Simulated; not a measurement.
# VClO: parallel and opposed starts, part 2 of 2

Does VClO prefer parallel or opposed moments?

Plane-wave spin-polarised DFT; first run at PBE with U = 3.2 eV on V d; each input names its own settings.

So far, largest site moment (μB): step 2 (order 1, typed as ferro ++) 1.53; step 3 (run 2 (antiferro +−)) 1.51.

## (4) Run 3 (antiferro q=(0,1/2,0) +−+−)

Level of this step: PBE with U = 3.2 eV on V d; plane-wave spin-polarised DFT, collinear, PAW, self-consistent single point; PAW set soft_1.

Wavevectors q are in fractions of the reciprocal vectors of the first cell as typed.

To compare like with like, the orbital state of the lowest run so far is carried over.

The cell is doubled to 12 atoms to hold this order.

The input, input.yaml:

```yaml
crystal:
  lattice:
    - [3.3, 0.0, 0.0]
    - [0.0, 7.56, 0.0]
    - [0.0, 0.0, 7.91]
  atoms:
    - { symbol: V, position: [0.0, 0.25, 0.1148], spin: 2.0 }
    - { symbol: V, position: [0.0, 0.75, 0.1148], spin: -2.0 }
    - { symbol: V, position: [0.5, 0.0, 0.8852], spin: 2.0 }
    - { symbol: V, position: [0.5, 0.5, 0.8852], spin: -2.0 }
    - { symbol: Cl, position: [0.5, 0.25, 0.3279] }
    - { symbol: Cl, position: [0.5, 0.75, 0.3279] }
    - { symbol: Cl, position: [0.0, 0.0, 0.6721] }
    - { symbol: Cl, position: [0.0, 0.5, 0.6721] }
    - { symbol: O, position: [0.5, 0.25, 0.9542] }
    - { symbol: O, position: [0.5, 0.75, 0.9542] }
    - { symbol: O, position: [0.0, 0.0, 0.0458] }
    - { symbol: O, position: [0.0, 0.5, 0.0458] }
magnetization:
  spin_polarized: true
kpoints:
  mp_grid: { grid: [8, 3, 4] }
hamiltonian:
  xc: pbe
  hubbard:
    occupation_matrices:
      a0_more:
        matrix:
          - [0.9245, 0.0, 0.0, -0.211, 0.0]
          - [0.0, 0.2602, 0.0, 0.0, 0.0]
          - [0.0, 0.0, 0.1343, 0.0, 0.0]
          - [-0.211, 0.0, 0.0, 0.318, 0.0]
          - [0.0, 0.0, 0.0, 0.0, 0.9925]
      a0_less:
        matrix:
          - [0.0884, 0.0, 0.0, 0.0557, 0.0]
          - [0.0, 0.2016, 0.0, 0.0, 0.0]
          - [0.0, 0.0, 0.0992, 0.0, 0.0]
          - [0.0557, 0.0, 0.0, 0.1813, 0.0]
          - [0.0, 0.0, 0.0, 0.0, 0.0693]
      a1_more:
        matrix:
          - [0.9245, 0.0, 0.0, -0.211, 0.0]
          - [0.0, 0.2602, 0.0, 0.0, 0.0]
          - [0.0, 0.0, 0.1343, 0.0, 0.0]
          - [-0.211, 0.0, 0.0, 0.318, 0.0]
          - [0.0, 0.0, 0.0, 0.0, 0.9925]
      a1_less:
        matrix:
          - [0.0884, 0.0, 0.0, 0.0557, 0.0]
          - [0.0, 0.2016, 0.0, 0.0, 0.0]
          - [0.0, 0.0, 0.0992, 0.0, 0.0]
          - [0.0557, 0.0, 0.0, 0.1813, 0.0]
          - [0.0, 0.0, 0.0, 0.0, 0.0693]
    sites:
      - { site: 0, l: d, u_eff: 3.2, starting_ns: [{ spin: up, occupation_matrix: a0_more }, { spin: down, occupation_matrix: a0_less }] }
      - { site: 1, l: d, u_eff: 3.2, starting_ns: [{ spin: up, occupation_matrix: a0_less }, { spin: down, occupation_matrix: a0_more }] }
      - { site: 2, l: d, u_eff: 3.2, starting_ns: [{ spin: up, occupation_matrix: a1_more }, { spin: down, occupation_matrix: a1_less }] }
      - { site: 3, l: d, u_eff: 3.2, starting_ns: [{ spin: up, occupation_matrix: a1_less }, { spin: down, occupation_matrix: a1_more }] }
    projectors: ortho-atomic
  pseudopotentials: { kind: paw, paw: { folder: soft_1 } }
scf:
  occupations: { method: fermi_dirac, width: 0.05 }
  lower_state_search: "off"
checkpoint:
  write: ground.run
  compress: false
  write_wavefunctions: false
  write_every: 100000
```

On the command line:

```console
$ dft run input.yaml --threads 8 --pin off --max-ram 15360MiB --backend cpu --events-out ev --progress --plain --runs-dir out
```

Numbers of over 12 decimals in the logs are rounded to 6 here.

Output:

```text
[...]
Crystal: 12 atoms, lattice volume = 197.339 Å³
Basis set: ecut = 420 eV, 3877 PW (Γ)
Bands: 68, of which v1, the nominal top of the filled ones, is band 52 counted from 1 (51 counted from 0)
Symmetry: 4 space group operations
[...]
k-points: 35 of 96
[...]
Starting moments: Σ|m| = 8 μB on 4 of 12 sites
[...]
Free energy (F): -18241.515830 eV
[...]
Internal energy: -18241.515830 eV  (E = F + TS)
E sigma→0 (E₀):  -18241.515830 eV
Fermi energy:    7.158021 eV
[...]
--- Specified on-site occupations, and those of the state reported ---
  electrons in the specified blocks: 13.0772 specified, 13.0803 found
[...]
Occupation matrices written to <dir>
[key lines of the parts left out:]
SCF converged after 16 iterations
Magnetization: 0.0000 μB (52.0000 up, 52.0000 down)
```

It took 5.9 s on 8 threads of Arm Neoverse V2, shared host; peak memory 1.3 GiB; 45 s of CPU time.

Site moment by atom:

| atom | site moment (μB) |
| --- | --- |
| V1 | 1.52 |
| V2 | -1.52 |
| V3 | 1.52 |
| V4 | -1.52 |
| Cl5 | -0.01 |
| Cl6 | 0.01 |
| Cl7 | -0.01 |
| Cl8 | 0.01 |
| O9 | 0.00 |
| O10 | 0.00 |
| O11 | 0.00 |
| O12 | 0.00 |

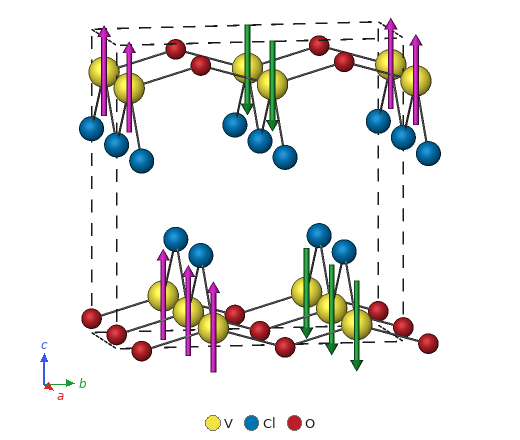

Site moment as arrows, the longest 1.52 μB. Up and down stand for the sign. Arrows give size and sign along the axis of quantisation, drawn up and down the page. The two directions have two colours. 2×1×1 cells are drawn. Some periodic images of atoms are drawn too.

The run ends antiferromagnetic, with moments up to 1.52 μB, 2.26 meV an atom below the first run in free energy.

## (5) Run 4 (antiferro q=(1/2,0,0) +−+−)

A self-consistent run from these starting moments shows which magnetic state they lead to.

To compare like with like, the orbital state of the lowest run so far is carried over.

This order needs a doubled cell of 12 atoms.

This run holds the same structure in another cell (a 3.300 → 6.600 Å, b 7.560 → 3.780 Å).

The input, input.yaml:

```yaml
crystal:
  lattice:
    - [6.6, 0.0, 0.0]
    - [0.0, 3.78, 0.0]
    - [0.0, 0.0, 7.91]
  atoms:
    - { symbol: V, position: [0.0, 0.5, 0.1148], spin: 2.0 }
    - { symbol: V, position: [0.5, 0.5, 0.1148], spin: -2.0 }
    - { symbol: V, position: [0.25, 0.0, 0.8852], spin: 2.0 }
    - { symbol: V, position: [0.75, 0.0, 0.8852], spin: -2.0 }
    - { symbol: Cl, position: [0.25, 0.5, 0.3279] }
    - { symbol: Cl, position: [0.75, 0.5, 0.3279] }
    - { symbol: Cl, position: [0.0, 0.0, 0.6721] }
    - { symbol: Cl, position: [0.5, 0.0, 0.6721] }
    - { symbol: O, position: [0.25, 0.5, 0.9542] }
    - { symbol: O, position: [0.75, 0.5, 0.9542] }
    - { symbol: O, position: [0.0, 0.0, 0.0458] }
    - { symbol: O, position: [0.5, 0.0, 0.0458] }
magnetization:
  spin_polarized: true
kpoints:
  mp_grid: { grid: [4, 6, 4] }
hamiltonian:
  xc: pbe
  hubbard:
    occupation_matrices:
      a0_more:
        matrix:
          - [0.925, 0.0, 0.0136, -0.2105, 0.0]
          - [0.0, 0.2529, 0.0, 0.0, -0.009]
          - [0.0136, 0.0, 0.1341, -0.006, 0.0]
          - [-0.2105, 0.0, -0.006, 0.3202, 0.0]
          - [0.0, -0.009, 0.0, 0.0, 0.9916]
      a0_less:
        matrix:
          - [0.089, 0.0, 0.0005, 0.0558, 0.0]
          - [0.0, 0.2058, 0.0, 0.0, -0.0016]
          - [0.0005, 0.0, 0.0989, 0.0005, 0.0]
          - [0.0558, 0.0, 0.0005, 0.1794, 0.0]
          - [0.0, -0.0016, 0.0, 0.0, 0.073]
      a1_more:
        matrix:
          - [0.925, 0.0, 0.0136, -0.2105, 0.0]
          - [0.0, 0.2529, 0.0, 0.0, -0.009]
          - [0.0136, 0.0, 0.1341, -0.006, 0.0]
          - [-0.2105, 0.0, -0.006, 0.3202, 0.0]
          - [0.0, -0.009, 0.0, 0.0, 0.9916]
      a1_less:
        matrix:
          - [0.089, 0.0, 0.0005, 0.0558, 0.0]
          - [0.0, 0.2058, 0.0, 0.0, -0.0016]
          - [0.0005, 0.0, 0.0989, 0.0005, 0.0]
          - [0.0558, 0.0, 0.0005, 0.1794, 0.0]
          - [0.0, -0.0016, 0.0, 0.0, 0.073]
    sites:
      - { site: 0, l: d, u_eff: 3.2, starting_ns: [{ spin: up, occupation_matrix: a0_more }, { spin: down, occupation_matrix: a0_less }] }
      - { site: 1, l: d, u_eff: 3.2, starting_ns: [{ spin: up, occupation_matrix: a0_less }, { spin: down, occupation_matrix: a0_more }] }
      - { site: 2, l: d, u_eff: 3.2, starting_ns: [{ spin: up, occupation_matrix: a1_more }, { spin: down, occupation_matrix: a1_less }] }
      - { site: 3, l: d, u_eff: 3.2, starting_ns: [{ spin: up, occupation_matrix: a1_less }, { spin: down, occupation_matrix: a1_more }] }
    projectors: ortho-atomic
  pseudopotentials: { kind: paw, paw: { folder: soft_1 } }
scf:
  occupations: { method: fermi_dirac, width: 0.05 }
  lower_state_search: "off"
checkpoint:
  write: ground.run
  compress: false
  write_wavefunctions: false
  write_every: 100000
```

Output:

```text
Warning: crystal.symmetry: narrowed to the stabiliser of the occupation matrices — unitary ops 4 → 2, anti-unitary 4 → 2; lowered by the specified shells (site 0, l: d), (site 1, l: d), (site 2, l: d), (site 3, l: d); largest admitted image defect 4.4e-16, smallest excluded 2.7e-2 — at a splitting's scale: the group the occupation matrices' own texture admits
[...]
Free energy (F): -18241.496162 eV
[...]
Internal energy: -18241.496162 eV  (E = F + TS)
E sigma→0 (E₀):  -18241.496162 eV
Fermi energy:    7.207302 eV
[...]
--- Specified on-site occupations, and those of the state reported ---
  electrons in the specified blocks: 13.0796 specified, 13.0726 found
[...]
Occupation matrices written to <dir>
[key lines of the parts left out:]
SCF converged after 21 iterations
Magnetization: -0.0000 μB (52.0000 up, 52.0000 down)
```

Run time: 24 s. Hardware: 8 threads; peak memory 1.8 GiB; 3.2 min of CPU time.

The run ends antiferromagnetic, with moments up to 1.51 μB, 0.622 meV an atom below the first run in free energy.

## (6) Order 5, typed as ferro ++

An open shell under U can end in several orbital states, so this order is run again from the occupation matrices of the lowest run so far.

The input, input.yaml:

```yaml
crystal:
  lattice:
    - [3.3, 0.0, 0.0]
    - [0.0, 3.78, 0.0]
    - [0.0, 0.0, 7.91]
  atoms:
    - { symbol: V, position: [0.0, 0.5, 0.1148], spin: 2.0 }
    - { symbol: V, position: [0.5, 0.0, 0.8852], spin: 2.0 }
    - { symbol: Cl, position: [0.5, 0.5, 0.3279] }
    - { symbol: Cl, position: [0.0, 0.0, 0.6721] }
    - { symbol: O, position: [0.5, 0.5, 0.9542] }
    - { symbol: O, position: [0.0, 0.0, 0.0458] }
magnetization:
  spin_polarized: true
kpoints:
  mp_grid: { grid: [8, 6, 4] }
hamiltonian:
  xc: pbe
  hubbard:
    occupation_matrices:
      a0_more:
        matrix:
          - [0.925, 0.0, 0.0136, -0.2105, 0.0]
          - [0.0, 0.2529, 0.0, 0.0, -0.009]
          - [0.0136, 0.0, 0.1341, -0.006, 0.0]
          - [-0.2105, 0.0, -0.006, 0.3202, 0.0]
          - [0.0, -0.009, 0.0, 0.0, 0.9916]
      a0_less:
        matrix:
          - [0.089, 0.0, 0.0005, 0.0558, 0.0]
          - [0.0, 0.2058, 0.0, 0.0, -0.0016]
          - [0.0005, 0.0, 0.0989, 0.0005, 0.0]
          - [0.0558, 0.0, 0.0005, 0.1794, 0.0]
          - [0.0, -0.0016, 0.0, 0.0, 0.073]
      a1_more:
        matrix:
          - [0.925, 0.0, 0.0136, -0.2105, 0.0]
          - [0.0, 0.2529, 0.0, 0.0, -0.009]
          - [0.0136, 0.0, 0.1341, -0.006, 0.0]
          - [-0.2105, 0.0, -0.006, 0.3202, 0.0]
          - [0.0, -0.009, 0.0, 0.0, 0.9916]
      a1_less:
        matrix:
          - [0.089, 0.0, 0.0005, 0.0558, 0.0]
          - [0.0, 0.2058, 0.0, 0.0, -0.0016]
          - [0.0005, 0.0, 0.0989, 0.0005, 0.0]
          - [0.0558, 0.0, 0.0005, 0.1794, 0.0]
          - [0.0, -0.0016, 0.0, 0.0, 0.073]
    sites:
      - { site: 0, l: d, u_eff: 3.2, starting_ns: [{ spin: up, occupation_matrix: a0_more }, { spin: down, occupation_matrix: a0_less }] }
      - { site: 1, l: d, u_eff: 3.2, starting_ns: [{ spin: up, occupation_matrix: a1_more }, { spin: down, occupation_matrix: a1_less }] }
    projectors: ortho-atomic
  pseudopotentials: { kind: paw, paw: { folder: soft_1 } }
scf:
  occupations: { method: fermi_dirac, width: 0.05 }
  lower_state_search: "off"
checkpoint:
  write: ground.run
  compress: false
  write_wavefunctions: false
  write_every: 100000
```

Output:

```text
[...]
Crystal: 6 atoms, lattice volume = 98.669 Å³
Basis set: ecut = 420 eV, 1957 PW (Γ)
Bands: 34, of which v1, the nominal top of the filled ones, is band 26 counted from 1 (25 counted from 0)
Symmetry: 4 space group operations
k-points: 70 of 192
[...]
Starting moments: Σ|m| = 4 μB on 2 of 6 sites
[...]
Free energy (F): -9120.744347 eV
[...]
Internal energy: -9120.744347 eV  (E = F + TS)
E sigma→0 (E₀):  -9120.744347 eV
Entropy (-TS):   -0.000000 eV (-0.000 meV/atom)
Fermi energy:    7.165101 eV
[...]
--- Specified on-site occupations, and those of the state reported ---
  electrons in the specified blocks: 6.5398 specified, 6.5384 found
[...]
Occupation matrices written to <dir>
[key lines of the parts left out:]
SCF converged after 19 iterations
Magnetization: 4.0000 μB (28.0000 up, 24.0000 down)
```

Run time: 5.6 s. Hardware: 8 threads; peak memory 0.75 GiB; 42 s of CPU time.

The run ends ferromagnetic, with moments up to 1.53 μB.

It ends on the same state as the earlier run of this order.

## (7) Start 6: antiferro +−

The same order again, its shells started from the orbital state of the lowest run.

Edit input.yaml of step 6 so:

```diff
@@ -7,3 +7,3 @@
     - { symbol: V, position: [0.0, 0.5, 0.1148], spin: 2.0 }
-    - { symbol: V, position: [0.5, 0.0, 0.8852], spin: 2.0 }
+    - { symbol: V, position: [0.5, 0.0, 0.8852], spin: -2.0 }
     - { symbol: Cl, position: [0.5, 0.5, 0.3279] }
@@ -50,3 +50,3 @@
       - { site: 0, l: d, u_eff: 3.2, starting_ns: [{ spin: up, occupation_matrix: a0_more }, { spin: down, occupation_matrix: a0_less }] }
-      - { site: 1, l: d, u_eff: 3.2, starting_ns: [{ spin: up, occupation_matrix: a1_more }, { spin: down, occupation_matrix: a1_less }] }
+      - { site: 1, l: d, u_eff: 3.2, starting_ns: [{ spin: up, occupation_matrix: a1_less }, { spin: down, occupation_matrix: a1_more }] }
     projectors: ortho-atomic
```

Output:

```text
[...]
Crystal: 6 atoms, lattice volume = 98.669 Å³
Basis set: ecut = 420 eV, 1957 PW (Γ)
Bands: 34, of which v1, the nominal top of the filled ones, is band 26 counted from 1 (25 counted from 0)
Symmetry: 2 space group operations
k-points: 70 of 192 (time reversal used)
[...]
Starting moments: Σ|m| = 4 μB on 2 of 6 sites
[...]
Free energy (F): -9120.724789 eV
[...]
Internal energy: -9120.724789 eV  (E = F + TS)
E sigma→0 (E₀):  -9120.724789 eV
Entropy (-TS):   -0.000000 eV (-0.000 meV/atom)
Fermi energy:    7.202788 eV
[...]
--- Specified on-site occupations, and those of the state reported ---
  electrons in the specified blocks: 6.5398 specified, 6.5329 found
[...]
Occupation matrices written to <dir>
[key lines of the parts left out:]
SCF converged after 20 iterations
Magnetization: 0.0000 μB (26.0000 up, 26.0000 down)
```

It took 10 s on 8 threads; peak memory 0.72 GiB.

The run ends antiferromagnetic, with moments up to 1.51 μB, 3.26 meV an atom above the first run in free energy.

It ends on the same state as the earlier run of this order.

## (8) The states side by side

Lowest of the starts tried; no proof of the ground state. Ranking, by row:

| typed order | final state | order kept | energy over the lowest (meV an atom) | energy (meV a magnetic atom) | largest moment (μB) | net moment (μB a cell) | atoms |
| --- | --- | --- | --- | --- | --- | --- | --- |
| antiferro q=(0,1/2,0) +-+- | antiferromagnetic | yes | 0 | 0 | 1.522 | 0 | 12 |
| antiferro q=(1/2,0,0) +-+- | antiferromagnetic | yes | 1.639 | 4.917 | 1.509 | 0 | 12 |
| ferro ++ | ferromagnetic | yes | 2.261 | 6.784 | 1.531 | 4 | 6 |
| antiferro +- | antiferromagnetic | yes | 5.521 | 16.56 | 1.508 | 0 | 6 |

## (9) Check by the couplings

Couplings from a run on the lowest state (constrained moments), the nearest shells, then any above a tenth of the largest J:

| pair | distance (Å) | mean J (meV) | range within the shell (meV) |
| --- | --- | --- | --- |
| V–V | 3.10 | 1.12 | 0.94 |
| V–V | 3.30 | -1.28 | 0 |
| V–V | 3.78 | -2.89 | 0 |
| V–V | 5.02 | -0.0138 | 0 |
| V–V | 5.60 | 0.0380 | 0 |
| V–V | 6.18 | 0.144 | 0.0051 |
| V–V | 6.59 | 0.00349 | 0 |
| V–V | 6.60 | -0.143 | 0 |

With E = −Σ J e·e over ordered pairs, summed pair by pair out to 10.30 Å, the orders cost (meV a magnetic atom):

| typed order | self-consistent | from the couplings |
| --- | --- | --- |
| antiferro q=(0,1/2,0) +-+- | 0.0 | 0.0 |
| antiferro q=(1/2,0,0) +-+- | 4.9 | 8.3 |
| ferro ++ | 6.8 | 8.3 |
| antiferro +- | 16.6 | 18.8 |

## (10) Summary of results

* lowest state found: antiferromagnetic (typed antiferro q=(0,1/2,0) +−+−)
* largest site moment in that state: 1.52 μB
* net moment a cell in that state: 0 μB
* next state: antiferromagnetic, 4.92 meV a magnetic atom higher

What this shows: Of the runs that finished, the antiferromagnetic state from the start «antiferro q=(0,1/2,0) +−+−» lies lowest, with moments up to 1.52 μB, 4.9 meV a magnetic atom below the next, another antiferromagnetic state. The moments on V change by no more than 2 % between the orders, so they keep their size. A coupling run on the lowest state with moments reads a negative rotation (-14 meV a cell at q = (0.40, 0.00, -0.50) of its cell, a point of a coarse mesh), so another order, collinear or not, may lie lower; for orders in the ranking the self-consistent energies outweigh this reading. The couplings rank the orders as the self-consistent runs do; the largest miss is 3.37 meV, on an order at 4.92 meV.

**Limits.** Only 4 distinct end states were reached, which is no proof of the ground state: further patterns and wavevectors are not in the ranking. The cell is a database entry; whether it is the phase that this substance takes at low temperature was not checked, so the results belong to this structure alone. The program's own search for lower states was off in the run that this rests on.

[Logs and program files are shortened in this print: banners, set-up blocks, solver, clock and traceback lines can be left out without a mark of their own.]

[Logs are printed without paths, hosts, clocks, repeated set-up lines and the standing remarks that a program may print on its own settings, such as how far it seeks lower states.]

[Hosts, paths, dates, database ids (printed as entryN), source tags and the programs' standing remarks are cut or masked in the printed files.]

[Where a cell is said to come from a database of computed structures, the database is the Materials Project.]
